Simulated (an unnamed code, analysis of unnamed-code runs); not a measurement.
# Vibrations at H_i in YPO4 (I4_1/amd)

Aim: the vibrational modes that H_i brings to YPO4 (I4_1/amd) at charge +1. Model: a cell of 48 host atoms with 1 H put in, relaxed beforehand.

Calculated with the unnamed code; plane-wave PAW DFT, LDA; finite-displacement force constants among the atoms nearest to a defect, the others at rest.

### Step 1. The structure

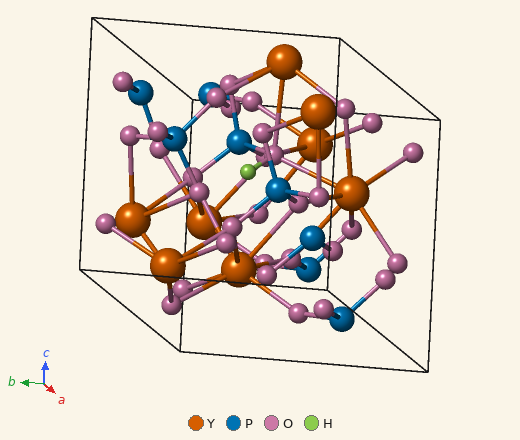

The starting structure, seen from a free direction (yttrium orange, phosphorus blue, oxygen pink, hydrogen green). Some periodic images of atoms are drawn too.

The cell holds 49 atoms: 8 Y, 8 P, 32 O and 1 H. Its edges and angles: a = 9.052 Å, b = 9.052 Å, c = 9.634 Å, α = 57.9°, β = 57.9°, γ = 64.3°. It derives from YPO4 (space group I4_1/amd). Nearest the centre at fractional (0.839, 0.286, 0.911): H49 at 0.80 Å, O28 at 1.55 Å, O35 at 1.65 Å, O17 at 1.95 Å, O40 at 1.95 Å, Y8 at 2.33 Å, Y1 at 2.38 Å, P15 at 2.78 Å. The cell carries charge +1.

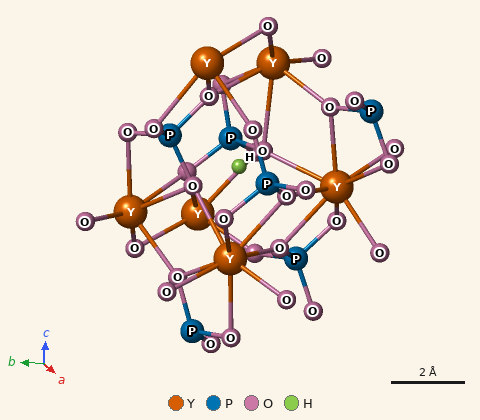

The atoms within 5 Å of the centre.

The cell's shortest repeat is 9.1 Å.

### Step 2. Vibrational modes, charge +1

Forces under small displacements give the force constants. A mode that lives on the defect needs only the atoms around it, at up to six displacements each.

The 8 atoms nearest to the defect's starting centre are displaced in turn, the others stay at rest.

The choice cuts a shell of neighbours at 2.83 Å, so modes on the outermost atoms depend on the cut, which can also split degenerate modes.

phon.qp1/input.yaml

```yaml
crystal:
  lattice:
    - [0.0, 6.81200322, 5.96132021]
    - [6.81200322, 0.0, 5.96132021]
    - [6.81200322, 6.81200322, 0.0]
  atoms:
    - { symbol: "Y", position: [0.0083235425, -0.01137791811, -0.00407787193] }
    - { symbol: "Y", position: [0.25102989231, 0.24793486233, 0.24860145746] }
    - { symbol: "Y", position: [0.49898568885, 0.49865492572, 0.50131876937] }
    - { symbol: "Y", position: [0.7508945825, 0.75444562409, 0.74452454134] }
    - { symbol: "Y", position: [0.12872531384, 0.62584675208, 0.8696096753] }
    - { symbol: "Y", position: [0.37778091719, 0.87359061834, 0.12416620236] }
    - { symbol: "Y", position: [0.6190058415, 0.12129217008, 0.38011179036] }
    - { symbol: "Y", position: [0.87853307746, 0.37234099044, 0.62032078179] }
    - { symbol: P, position: [0.12596958566, 0.62341378101, 0.37443652073] }
    - { symbol: P, position: [0.37672661316, 0.87167672082, 0.62218991823] }
    - { symbol: P, position: [0.62710154543, 0.12435640687, 0.87423618975] }
    - { symbol: P, position: [0.86861542242, 0.39262584235, 0.12172956345] }
    - { symbol: P, position: [0.00206306788, 0.0001396462, 0.49462190685] }
    - { symbol: P, position: [0.2488032728, 0.24795824707, 0.75127030484] }
    - { symbol: P, position: [0.49973934253, 0.49727708839, 0.00514841618] }
    - { symbol: P, position: [0.75207719428, 0.7487253416, 0.25002570613] }
    - { symbol: O, position: [0.0841085689, 0.2515048627, 0.73978308851] }
    - { symbol: O, position: [0.34317819368, 0.5007139928, 0.98239656976] }
    - { symbol: O, position: [0.58698448654, 0.7532412063, 0.23883220828] }
    - { symbol: O, position: [0.83779755541, 0.00656703342, 0.47969260797] }
    - { symbol: O, position: [0.21114861292, 0.87620174437, 0.79363099692] }
    - { symbol: O, position: [0.46176778549, 0.12829726634, 0.04608422698] }
    - { symbol: O, position: [0.71016360642, 0.37423428585, 0.29822006947] }
    - { symbol: O, position: [0.95933124728, 0.62734366442, 0.54612011916] }
    - { symbol: O, position: [0.13040810358, 0.45870311416, 0.36210807875] }
    - { symbol: O, position: [0.38019949574, 0.7067459123, 0.61241926448] }
    - { symbol: O, position: [0.63101406476, 0.96041117434, 0.86137569189] }
    - { symbol: O, position: [0.85905328075, 0.24605584041, 0.07826751801] }
    - { symbol: O, position: [0.00517029355, 0.83463536532, 0.66650519037] }
    - { symbol: O, position: [0.25077481552, 0.08318766135, 0.92444632897] }
    - { symbol: O, position: [0.49660855663, 0.33580365238, 0.18134012119] }
    - { symbol: O, position: [0.75446677685, 0.58337686874, 0.42231804713] }
    - { symbol: O, position: [0.17391980427, 0.99010369253, 0.32974049398] }
    - { symbol: O, position: [0.42158876195, 0.2360331886, 0.58685410891] }
    - { symbol: O, position: [0.68832430157, 0.46697503916, 0.85685778814] }
    - { symbol: O, position: [0.9255126126, 0.73372058396, 0.08623165966] }
    - { symbol: O, position: [0.04647569506, 0.35655099354, 0.12464188719] }
    - { symbol: O, position: [0.29752646858, 0.61280188888, 0.3792202472] }
    - { symbol: O, position: [0.54796314313, 0.85937108206, 0.6284041317] }
    - { symbol: O, position: [0.7992437274, 0.1124210431, 0.87950193296] }
    - { symbol: O, position: [0.11631741353, 0.79541858883, 0.20857694905] }
    - { symbol: O, position: [0.36620087259, 0.04363462409, 0.45759308922] }
    - { symbol: O, position: [0.61655789209, 0.2973412057, 0.70927208288] }
    - { symbol: O, position: [0.85631215164, 0.56592708405, 0.96239392108] }
    - { symbol: O, position: [0.23729368996, 0.42037138266, 0.75505575912] }
    - { symbol: O, position: [0.48981557812, 0.67305234419, -0.00021165453] }
    - { symbol: O, position: [0.74464456387, 0.92139219887, 0.25167689227] }
    - { symbol: O, position: [0.99105943971, 0.17133283992, 0.50017438353] }
    - { symbol: H, position: [0.79935939376, 0.32123398398, 0.98649840511] }
  host:
    repeats: [1, 1, 1]
    atoms:
      - { symbol: "Y", position: [0.0, 0.0, 0.0] }
      - { symbol: "Y", position: [0.25, 0.25, 0.25] }
      # ... 46 more atoms of the perfect host
total_charge: 1
basis:
  ecutwfc: 420
  xc_grid: 2
hamiltonian:
  xc: lda
kpoints:
  mp_grid: { grid: [1, 1, 1] }
scf:
  occupations: { method: fermi_dirac, width: 0.01 }
  max_iter: 80
output: {}
checkpoint:
  read: "../qp1.relax_smeared.run"
  write: "../phon.qp1.run"
  compress: false
  write_wavefunctions: false
  write_every: 100000
phonons:
  supercell: [1, 1, 1]
  displaced_sites: [0, 7, 14, 16, 27, 34, 39, 48]
```

Launch:

```sh
> dft run input.yaml --threads 4 --pin off --max-ram 7536MiB --backend cpu --events-out ev --progress --plain --runs-dir out
```

Numbers of over 12 decimals in the logs are rounded to 6 here.

The log of the run:

```text
[... repeated set-up lines and file paths are left out, and long positions are rounded to six places ...]
Engine: dft, aarch64-unknown-linux-gnu
Pseudopotentials: kind: paw
Pseudopotential: Y, paw, valence charge 11, recommended cutoff 420 eV (normal), Y.paw
Pseudopotential: P, paw, valence charge 5, recommended cutoff 420 eV (normal), P.paw
Pseudopotential: O, paw, valence charge 6, recommended cutoff 420 eV (normal), O.paw
Pseudopotential: H, paw, valence charge 1, recommended cutoff 420 eV (normal), H.paw
Functional definition: SPW92
  exchange = slater_x
  correlation = pw_c
Crystal: 49 atoms, lattice volume = 553.251 Å³
Basis set: ecut = 420 eV, 10759 PW (Γ), exchange–correlation on 128×128×144 points (8 copies of the dense FFT grid, shifted against one another)
Bands: 209, of which v1, the nominal top of the filled ones, is band 160 counted from 1 (159 counted from 0)
Symmetry: 1 space group operations
k-points: 1
Non-local potential: Y, projectors of the file, l = 0: 3, l = 1: 2, l = 2: 2, l = 3: 1
Non-local potential: P, projectors of the file, l = 0: 2, l = 1: 2, l = 2: 2
Non-local potential: O, projectors of the file, l = 0: 2, l = 1: 2, l = 2: 1
Non-local potential: H, projectors of the file, l = 0: 2, l = 1: 1
PAW form: soft (Blöchl's): semilocal exchange-correlation on the pseudo side does not see the compensation charge
PAW frozen core: Y, regenerated for the run's functional, and the local potential with it (the file was generated under x = pbe(κ = 0.804, μ = 0.219515), c = pbe(β = 0.066725))
PAW frozen core: P, regenerated for the run's functional, and the local potential with it (the file was generated under x = pbe(κ = 0.804, μ = 0.219515), c = pbe(β = 0.066725))
PAW frozen core: O, regenerated for the run's functional, and the local potential with it (the file was generated under x = pbe(κ = 0.804, μ = 0.219515), c = pbe(β = 0.066725))
PAW one-centre angular grid: Y, 590 points (default); XC on 64 Gauss nodes
PAW one-centre angular grid: P, 110 points (default); XC on 64 Gauss nodes
PAW one-centre angular grid: O, 110 points (default); XC on 64 Gauss nodes
PAW one-centre angular grid: H, 110 points (default); XC on 64 Gauss nodes
Initial density: read from a saved state, or passed on in memory by an earlier SCF of this step, an earlier step, the calling program or the single point that the run made first
Initial wavefunctions: those read from a saved state, or passed on in memory by an earlier step or the calling program
Functional: x = slater, c = lda
iter 1 solved again at ethr=1.38e-11 eV; its pass at ethr=3.10e-3 eV (dr2=4.41e-8 eV) is discarded
SCF iter   1: F=—  HF=-53635.940184 eV  |F-HF|=—  |Δ(HF+E_count)|=         —  Δρ=3.16e-6  dr2=4.40e-8  ethr=1.38e-11  ⟨swp⟩=3.0  Hψ=592  notcnv=0
preconditioner: auto → Resta (q_TF=auto, 2.490 Å⁻¹)  ε∞=3.7  [insulator: Δε(μ)=6.050 eV  Ē_g=16.896 eV  σ=0.010 eV  W_gap=1.00  n_scr=152 (ndim 8)  ℏωp=27.5 eV  f_vac=0.026  D(μ)=0.00/eV (n_scr^D=0)  ε∞_Penn≈3.7]
SCF iter   2: F=—  HF=-53635.940184 eV  |F-HF|=—  |Δ(HF+E_count)|=   5.65e-9  Δρ=1.63e-6  dr2=1.49e-8  ethr=1.38e-11  ⟨swp⟩=2.0  Hψ=286  notcnv=0
SCF iter   3: F=—  HF=-53635.940184 eV  |F-HF|=—  |Δ(HF+E_count)|=   1.19e-9  Δρ=9.99e-7  dr2=4.93e-9  ethr=4.65e-12  ⟨swp⟩=2.0  Hψ=303  notcnv=0
SCF iter   4: F=—  HF=-53635.940184 eV  |F-HF|=—  |Δ(HF+E_count)|=  9.97e-10  Δρ=1.57e-7  dr2=1.49e-10  ethr=1.54e-12  ⟨swp⟩=2.0  Hψ=326  notcnv=0
SCF iter   5: F=-53635.940184 eV  HF=-53635.940184 eV  |F-HF|=2.91e-11  |Δ(HF+E_count)|=  7.28e-12  Δρ=7.03e-8  dr2=2.07e-11  ethr=1.00e-12  ⟨swp⟩=5.0  Hψ=635  notcnv=0
SCF 1 converged in 5 iterations: F = -53635.940184 eV  dr2 = 2.07e-11
[...]
SCF 2 converged in 9 iterations: F = -53635.940139 eV  dr2 = 1.48e-12
[...]
SCF 3 converged in 4 iterations: F = -53635.940134 eV  dr2 = 1.38e-12
[...]
SCF 8 converged in 8 iterations: F = -53635.940165 eV  dr2 = 3.72e-12
[...]
SCF 9 converged in 4 iterations: F = -53635.940164 eV  dr2 = 1.32e-12
[...]
SCF 10 converged in 9 iterations: F = -53635.940072 eV  dr2 = 1.27e-12
[...]
SCF 11 converged in 4 iterations: F = -53635.940074 eV  dr2 = 2.52e-12
[...]
SCF 12 converged in 9 iterations: F = -53635.940117 eV  dr2 = 7.79e-13
[...]
SCF 13 converged in 4 iterations: F = -53635.940116 eV  dr2 = 2.29e-12
[...]
SCF 14 converged in 9 iterations: F = -53635.940014 eV  dr2 = 3.44e-12
[...]
SCF 45 converged in 4 iterations: F = -53635.940138 eV  dr2 = 1.14e-12
[...]
SCF 46 converged in 9 iterations: F = -53635.940136 eV  dr2 = 8.15e-13
[...]
SCF 47 converged in 4 iterations: F = -53635.940134 eV  dr2 = 9.62e-13
[...]
SCF 48 converged in 9 iterations: F = -53635.940120 eV  dr2 = 1.56e-12
[...]
SCF 49 converged in 4 iterations: F = -53635.940123 eV  dr2 = 1.86e-12
SCF converged after 5 iterations
Free energy (F): -53635.940184 eV
Harris-Foulkes:  -53635.940184 eV  (|F-HF|=2.91e-11)
Internal energy: -53635.940184 eV  (E = F + TS)
E sigma→0 (E₀):  -53635.940184 eV
Fermi energy:    9.854110 eV
--- Per-component energies (eV) ---
  E_band       = -1132.366142
  E_kinetic    = 8756.757298
  E_local      = -16666.098205  (includes V_loc(G=0)·N_el)
  E_nonlocal   = 2283.960763
  E_hartree    = 5664.423106
  E_xc         = -4226.329763
  E_vxc        = -5115.820967  (∫ρ·V_xc dr)
  E_paw        = -30843.272319  (= ΣΔE_a)
  E_vpaw       = -1720.092324  (= ΣTr[D̂ρ^β])
  E_aug_tail   = 0.081272  (compensation charges beyond the density's cutoff)
  E_ewald      = -18612.139321
  E_core_change = 6.676986  (= ΣΔE_core)
  E_smearing   = -0.000000  (= −TS)
  E_closure    = 0.000000  (closes the sum)
  E_deformation_potential = 16.977077  (in the stress; not in F)
  Σ components = -53635.940184   (vs F -53635.940184, Δ=0.00e0)
--- Forces (eV/Å), atoms counted from 1 ---
  atom   1  Y      0.00099155    -0.00016209     0.00031438
  atom   2  Y      0.00009365     0.00010697     0.00008404
  [... 5 atoms left out ...]
  atom   8  Y      0.00049948     0.00041763    -0.00061499
  [... 3 atoms left out ...]
  atom  12  P      0.00015849     0.00027081    -0.00026038
  [... 2 atoms left out ...]
  atom  15  P     -0.00048211     0.00084338    -0.00100590
  [... 1 atom left out ...]
  atom  17  O      0.00007890    -0.00017171     0.00014216
  [... 10 atoms left out ...]
  atom  28  O     -0.00197726     0.00408049    -0.00016298
  [... 2 atoms left out ...]
  atom  31  O      0.00002207    -0.00057576    -0.00006345
  [... 3 atoms left out ...]
  atom  35  O      0.00033855    -0.00069410    -0.00006507
  [... 4 atoms left out ...]
  atom  40  O     -0.00017213     0.00011982     0.00007079
  [... 8 atoms left out ...]
  atom  49  H      0.00015470    -0.00277739    -0.00072022
  max |Σ_I F_I| component: 1.10e-6 eV/Å
--- Band table (eV) ---
  k-point 0: bands = ["-32.5955", "-32.5069", "-32.4877", "-32.4410", [... 201 left out ...] "16.5965", "16.6732", "16.7259", "16.7486"]
--- Phonons: 48 displaced members + reference (amplitude 0.0025 Å, Σ member SCF iterations 311) ---
  symmetry images taken by strict's conditions (phonons.symmetry_images: auto; settled by no image being taken that strict refuses)
  force constants formed among 8 of 49 sites (Y 0, Y 7, P 14, O 16, O 27, O 34, O 39, H 48); the other 41 at rest. The modes move the named sites alone.
  the frequencies, the zero-point energy and the sums are of the block with the acoustic sum rule laid on its rows. Row sums over every site: 3.9e-4 eV/Å² at the most
  transpose residual: 2.5e-4 eV/Å²
  largest component of a force at the reference: 4.1e-3 eV/Å on a named site, 9.3e-4 eV/Å on a site at rest
  frequencies among the named sites at Γ of the cell (cm⁻¹): 190.20 199.32 206.61 220.01 248.62 250.64 303.28 312.86 327.36 370.38 374.28 405.05 437.80 442.08 494.87 687.21 717.49 788.49 862.00 893.28 923.27 979.62 1288.01 2572.48
  unstable modes among the named sites: 0
  frequencies as built, with no sum rule (cm⁻¹): 190.20 199.32 206.61 220.01 248.62 250.63 303.28 312.86 327.36 370.39 374.28 405.05 437.80 442.08 494.87 687.21 717.49 788.49 862.00 893.28 923.27 979.62 1288.01 2572.48
  zero-point energy: 0.898587 eV/cell   skipped modes (ω ≤ 0): 0
  not written: the harmonic force-constant file, the file of eigenvectors (these modes' are written with the force constants), the density of states and the dispersion, which are of every site
```

Run time: 2.2 min. Hardware: 4 threads of Arm Neoverse V1, shared host; peak memory 0.71 GiB.

In the SCF lines HF is the Harris–Foulkes energy and dr2 the Hartree energy of the density residual, in eV; the loop may stop once dr2 is under the threshold and the program's other checks hold. Hψ counts applications of the Hamiltonian.

Frequencies (cm⁻¹): 190, 199, 207, 220, 249, 251, 303, 313, 327, 370, 374, 405, 438, 442, 495, 687, 717, 788, 862, 893, 923, 980, 1288, 2572.

The highest modes, neighbours within 0.3 cm⁻¹ together, with the atoms that hold the largest share of the mass-weighted motion:

```
mode (cm⁻¹)  modes  mostly on  share
       2572      1        H49   0.93
       1288      1        H49   0.94
        980      1        O35   0.41
        923      1        H49   0.52
        893      1  2 O atoms   0.97
        862      1  2 O atoms   0.99
        788      1        P15   0.95
        717      1        P15   0.91
        687      1        O28   0.95
        495      1        P15   0.60
        442      1  3 O atoms   0.97
        438      1  4 O atoms   1.00
```

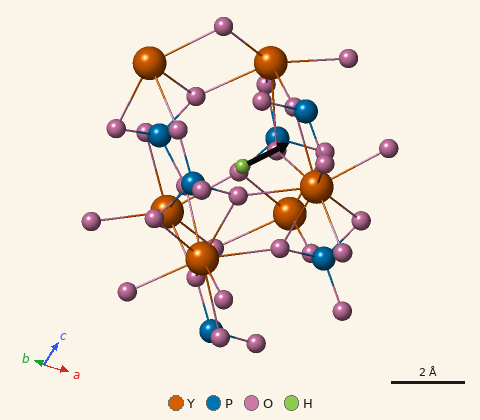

Displacements in the mode at 2572 cm⁻¹; arrows are exaggerated.

The same force constants with one atom's mass changed (harmonic; one of equivalent atoms and modes; a selection: the three modes with most weight on each atom were tried, and rows pass where the shift fits the atom's share). 0.113 u is the muon, whose zero-point motion makes the harmonic value poor.

```
atom  mass (u)  new mass (u)  mode (cm⁻¹)  with the new mass (cm⁻¹)  old over new
 H49     1.008         0.113         2572                      7447         0.345
 H49     1.008         0.113         1288                      3749         0.344
 H49     1.008         2.014         2572                      1881         1.368
 H49     1.008         2.014         1288                       948         1.359
 H49     1.008         3.016         2572                      1588         1.620
 H49     1.008         3.016         1288                       816         1.578
 O35    15.999        17.999          980                       962         1.018
 O28    15.999        17.999          687                       650         1.058
 O35    15.999        17.999          405                       388         1.043
 O28    15.999        17.999          374                       360         1.040
 O28    15.999        17.999          370                       352         1.053
 O35    15.999        17.999          303                       290         1.045
```

### Step 3. Summary of results

| Quantity | Value |
| --- | --- |
| atoms displaced | 8 |
| highest modes | 2572, 1288, 980, 923 cm⁻¹ |
| highest mode lies on | H49, share 0.93 |

What this shows: The highest mode among the displaced atoms lies at 2572 cm⁻¹, with a share of 0.93 on H49. More than 3 % above the host's highest zone-centre mode (1186 cm⁻¹, from a linear-response run of the host's unit cell, which may be at another functional or a lower cutoff, so it is good to some per cent) lie 2572 cm⁻¹ (H49), 1288 cm⁻¹ (H49). A mode above the host's spectrum can't spread into the crystal, and holding atoms can only lower the highest mode, so that one is local unless the host has higher modes off the zone centre. In the relaxed cell the nearest neighbours of H49 are O28 at 1.04 Å, O35 at 1.66 Å and P12 at 2.15 Å. Deuterium moves the 2572 cm⁻¹ mode to 1881 cm⁻¹, a ratio of 1.368 against √2 = 1.414 for a hydrogen on a fixed wall. These values are harmonic: anharmonicity lowers a free stretch of hydrogen by some per cent, and for hydrogen in a short hydrogen bond or a bridge it is much larger. Limits: harmonic modes at zero temperature, the far atoms held, one cell of 49 atoms sampled at the zone centre, and LDA's own bond lengths, which move frequencies by a few per cent.

[Logs are printed without paths, hosts, clocks, repeated set-up lines and the standing remarks that a program may print on its own settings, such as how far it seeks lower states.]

[Hosts, paths, dates, database ids (printed as entryN), source tags and the programs' standing remarks are cut or masked in the printed files.]

[For some hosts the program warned that the k-mesh of the response run may be too coarse for force constants and the static dielectric constant; such warnings are not shown here.]
